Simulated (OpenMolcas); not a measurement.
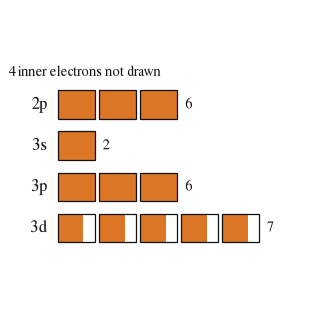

Figure 1. The outer shells of the leading configuration of the lowest level: a box for each of the 2l + 1 orbitals, shaded by the share of the shell that is filled, with the electron count at the right.

**Multiconfigurational calculation for Co²⁺ (part 1 of 2)**

System: Co²⁺, among 6 point charges of −2.2 e at 2.1 Å, octahedron (Oh), whose field is part of the energies.
Method: state-averaged CASSCF, active space 7 electrons in the shell 3d, basis ANO-RCC-VTZP, DKH2 scalar Hamiltonian, spin-orbit coupling by RASSI with atomic mean-field integrals (OpenMolcas).

**The input**
```
&GATEWAY
Coord
1

Co 0.0 0.0 0.0
Basis=ANO-RCC-VTZP
Group=XYZ
NoMove
AngMom=0.0 0.0 0.0
AMFI
XField
3 Angstrom 0
2.100000 0.000000 0.000000 -2.200000
0.000000 2.100000 0.000000 -2.200000
0.000000 0.000000 2.100000 -2.200000
&SEWARD
&RASSCF
FileOrb=start.orb
Symmetry=1
Spin=4
nActEl=7 0 0
Inactive=3 6
Ras2=5 0
CIRoot=10 10 1
SDav=10
CIMx=300
Iter=120 100
PrWF=0.3
OrbListing=Nothing
MaxOrb=0
SupSym
1
15 4 5 6 7 8 12 13 14 15 16 17 18 19 20 21
0
>>> COPY $Project.JobIph JOB001
&RASSCF
FileOrb=start.orb
Symmetry=1
Spin=2
nActEl=7 0 0
Inactive=3 6
Ras2=5 0
CIRoot=40 40 1
SDav=40
CIMx=300
Iter=120 100
PrWF=0.3
OrbListing=Nothing
MaxOrb=0
SupSym
1
15 4 5 6 7 8 12 13 14 15 16 17 18 19 20 21
0
>>> COPY $Project.JobIph JOB002
&RASSI
NrOfJobIphs=2 10 40
1 2 3 4 5 6 7 8 9 10
1 2 3 4 5 6 7 8 9 10 11 12 13 14 15 16 17 18 19 20 21 22 23 24 25 26 27
28 29 30 31 32 33 34 35 36 37 38 39 40
IphNames
JOB001
JOB002
EJob
SpinOrbit
DIPRint=1.0
SOCoupling=1000.0
Subsets=2
Property=9
'ANGMOM' 1 'ANGMOM' 2 'ANGMOM' 3 'MLTPL  1' 1 'MLTPL  1' 2 'MLTPL  1' 3
'AMFI' 1 'AMFI' 2 'AMFI' 3
SOProperty=3
'ANGMOM' 1 'ANGMOM' 2 'ANGMOM' 3
```

The file start.orb holds starting orbitals from an earlier step. A driver script formed the levels outside the program, from RASSI's spin-orbit matrix and the active-space energies, averaged over the components of each term or state.

Launched with:
```bash
OMP_NUM_THREADS=1 MOLCAS_MEM=1689 MOLCAS_PROJECT=a pymolcas a.inp > a.log  # once for each step of the input, in one work folder
```

**The program's output (extracts)**
```
--- SEWARD ---
Basis set label: CO.ANO-RCC...6S5P3D2F1G.

      Electronic valence basis set:
      ------------------
      Associated Effective Charge  27.000000 au
      Associated Actual Charge     27.000000 au
      Nuclear Model: Point charge

      Shell  nPrim  nBasis  Cartesian Spherical Contaminant
         s      21       6        X
         p      15       5        X
         d      10       3                 X
         f       6       2                 X
         g       4       1                 X
                  Relativistic Douglas-Kroll-Hess integrals:
                    - DKH order of Hamiltonian: 2
                    - DKH order of Properties : 0
                  Atomic mean-field integrals
--- RASSCF ---
Wave function specifications:
      -----------------------------

      Number of closed shell electrons          18
      Number of electrons in active shells       7
      Max number of holes in RAS1 space          0
      Max nr of electrons in RAS3 space          0
      Number of inactive orbitals                9
      Number of active orbitals                  5
      Number of secondary orbitals              45
      Spin quantum number                      1.5
      State symmetry                             1
Orbital specifications:
      -----------------------

      Symmetry species                           1   2
                                                ag  au
      Frozen orbitals                            0   0
      Inactive orbitals                          3   6
      Active orbitals                            5   0
      RAS1 orbitals                              0   0
      RAS2 orbitals                              5   0
      RAS3 orbitals                              0   0
      Secondary orbitals                        22  23
      Deleted orbitals                           0   0
      Number of basis functions                 30  29
      Number of CSFs                            10
      Number of root(s) required                10
      Iter CI   SX   CI       RASSCF       Energy    max ROT     max BLB   max BLB  Level Ln srch  Step   QN
          iter iter root      energy       change     param      element    value   shift minimum  type update
 Nr of preliminary CI iterations:   1
      Total energies have been shifted. Add                -1000.00 au
        1   1   11    0  -397.58320106    0.00E+00   9.32E-02    6  14 1  2.55E-01*  0.18   0.00    SX    NO
        2   1   11    0  -397.61646898   -3.33E-02* -5.60E-02    4  10 2  2.02E-01*  0.43   0.00    SX    NO
        3   1   11    0  -397.63333094   -1.69E-02* -3.22E-02    6  12 2 -1.22E-01*  0.25   0.00    SX    NO
        4   1   11    0  -397.63853382   -5.20E-03*  3.25E-02    4  10 2  8.91E-02*  0.36   0.00    SX    NO
        5   1   11    0  -397.64194254   -3.41E-03*  1.25E-02    6  12 2 -6.86E-02*  0.26   0.59    LS   YES
        6   1   10    0  -397.64513962   -3.20E-03* -1.03E-02    6  12 2 -7.60E-03*  0.30   1.06    QN   YES
        7   1   10    0  -397.64543002   -2.90E-04* -1.46E-02    6  14 1  3.19E-03*  0.30   2.50    LS   YES
        8   1   10    0  -397.64561891   -1.89E-04* -6.40E-03    6  12 2  4.75E-03*  0.30   1.20    QN   YES
        9   1    9    0  -397.64565428   -3.54E-05* -8.89E-04    6  15 2 -6.24E-04*  0.29   1.06    QN   YES
       10   1    7    0  -397.64565598   -1.70E-06*  4.27E-04    8  21 1 -2.12E-04*  0.29   1.37    QN   YES
       11   1    7    0  -397.64565617   -1.92E-07* -1.76E-05    6  12 2 -5.16E-05   0.29   1.04    QN   YES
       12   1    4    0  -397.64565617   -1.29E-09   5.89E-07    6  12 2 -7.41E-06   0.29   1.12    QN   YES
      Convergence after 12 iterations
       13   1    4    0  -397.64565617   -2.27E-11   5.89E-07    4  12 1 -4.39E-07   0.29   1.12    QN   YES
      Natural orbitals and occupation numbers for root  1
      sym 1:   1.948690   1.051310   1.000000   1.051310   1.948690
      Natural orbitals and occupation numbers for root  2
      sym 1:   1.947681   1.052319   1.000000   1.947681   1.052319
      Natural orbitals and occupation numbers for root  3
      sym 1:   1.119177   1.880823   1.000000   1.880823   1.119177
::    RASSCF root number  1 Total energy:  -1397.68483435
::    RASSCF root number  2 Total energy:  -1397.68483435
::    RASSCF root number  3 Total energy:  -1397.68483435
::    RASSCF root number  4 Total energy:  -1397.66620048
::    RASSCF root number  5 Total energy:  -1397.66620048
::    RASSCF root number  6 Total energy:  -1397.66620048
::    RASSCF root number  7 Total energy:  -1397.64290543
::    RASSCF root number  8 Total energy:  -1397.58685061
::    RASSCF root number  9 Total energy:  -1397.58685061
::    RASSCF root number 10 Total energy:  -1397.58685061
--- RASSCF ---
Wave function specifications:
      -----------------------------

      Number of closed shell electrons          18
      Number of electrons in active shells       7
      Max number of holes in RAS1 space          0
      Max nr of electrons in RAS3 space          0
      Number of inactive orbitals                9
      Number of active orbitals                  5
      Number of secondary orbitals              45
      Spin quantum number                      0.5
      State symmetry                             1
Orbital specifications:
      -----------------------

      Symmetry species                           1   2
                                                ag  au
      Frozen orbitals                            0   0
      Inactive orbitals                          3   6
      Active orbitals                            5   0
      RAS1 orbitals                              0   0
      RAS2 orbitals                              5   0
      RAS3 orbitals                              0   0
      Secondary orbitals                        22  23
      Deleted orbitals                           0   0
      Number of basis functions                 30  29
      Number of CSFs                            40
      Number of root(s) required                40
      Iter CI   SX   CI       RASSCF       Energy    max ROT     max BLB   max BLB  Level Ln srch  Step   QN
          iter iter root      energy       change     param      element    value   shift minimum  type update
 Nr of preliminary CI iterations:   1
      Total energies have been shifted. Add                -1000.00 au
        1   1    9    0  -397.52597997    0.00E+00  -1.36E-02    6  14 1 -1.61E-02*  0.29   0.00    SX    NO
        2   1   11    0  -397.52639222   -4.12E-04* -3.99E-03    6  12 2 -2.05E-02*  0.26   0.00    SX    NO
        3   1   11    0  -397.52651332   -1.21E-04*  7.39E-03    6  12 2  1.25E-02*  0.28   0.00    SX    NO
        4   1   11    0  -397.52656984   -5.65E-05*  4.39E-03    6  12 2 -1.33E-02*  0.26   0.00    SX    NO
        5   1   11    0  -397.52659753   -2.77E-05* -2.05E-03    6  12 2  1.13E-02*  0.27   0.53    LS   YES
        6   1    8    0  -397.52670629   -1.09E-04* -1.59E-03    7  20 1 -5.97E-04*  0.27   1.01    QN   YES
        7   1    8    0  -397.52671195   -5.65E-06*  1.95E-03    7  20 1 -3.41E-04*  0.26   2.23    LS   YES
        8   1    7    0  -397.52671445   -2.50E-06* -6.30E-05    6  14 1  2.14E-04*  0.26   1.01    QN   YES
        9   1    6    0  -397.52671449   -4.50E-08*  2.01E-05    6  12 2  2.30E-05   0.26   1.09    QN   YES
       10   1    6    0  -397.52671449   -1.50E-09   6.65E-06    7  15 1 -5.64E-06   0.26   1.25    QN   YES
      Convergence after 10 iterations
       11   1    6    0  -397.52671449   -1.06E-10   6.65E-06    6  14 1 -8.59E-07   0.26   1.25    QN   YES
      Natural orbitals and occupation numbers for root  1
      sym 1:   0.343443   1.840527   1.067006   1.894947   1.854077
      Natural orbitals and occupation numbers for root  2
      sym 1:   0.343443   1.885841   1.067006   1.831420   1.872290
      Natural orbitals and occupation numbers for root  3
      sym 1:   1.168172   1.816105   1.181326   1.779357   1.055041
::    RASSCF root number  1 Total energy:  -1397.60181532
::    RASSCF root number  2 Total energy:  -1397.60181531
::    RASSCF root number  3 Total energy:  -1397.59392793
::    RASSCF root number  4 Total energy:  -1397.59392792
::    RASSCF root number  5 Total energy:  -1397.59392792
::    RASSCF root number  6 Total energy:  -1397.59135606
::    RASSCF root number  7 Total energy:  -1397.59135606
::    RASSCF root number  8 Total energy:  -1397.59135606
::    RASSCF root number  9 Total energy:  -1397.58604988
::    RASSCF root number 10 Total energy:  -1397.56653008
::    RASSCF root number 11 Total energy:  -1397.56653008
::    RASSCF root number 12 Total energy:  -1397.56653008
::    RASSCF root number 13 Total energy:  -1397.56288351
::    RASSCF root number 14 Total energy:  -1397.56288351
::    RASSCF root number 15 Total energy:  -1397.56288351
::    RASSCF root number 16 Total energy:  -1397.55957284
::    RASSCF root number 17 Total energy:  -1397.55957284
::    RASSCF root number 18 Total energy:  -1397.55957283
::    RASSCF root number 19 Total energy:  -1397.55630577
::    RASSCF root number 20 Total energy:  -1397.55630577
::    RASSCF root number 21 Total energy:  -1397.54581733
::    RASSCF root number 22 Total energy:  -1397.54581732
::    RASSCF root number 23 Total energy:  -1397.54494068
::    RASSCF root number 24 Total energy:  -1397.54494068
::    RASSCF root number 25 Total energy:  -1397.54494068
::    RASSCF root number 26 Total energy:  -1397.54379785
::    RASSCF root number 27 Total energy:  -1397.54379785
::    RASSCF root number 28 Total energy:  -1397.54379785
::    RASSCF root number 29 Total energy:  -1397.47813612
::    RASSCF root number 30 Total energy:  -1397.47813612
```

(Continued in part 2.) Outcome of the run: converged.

Cost: the OpenMolcas run behind this took 11 s on one thread (processor not recorded).
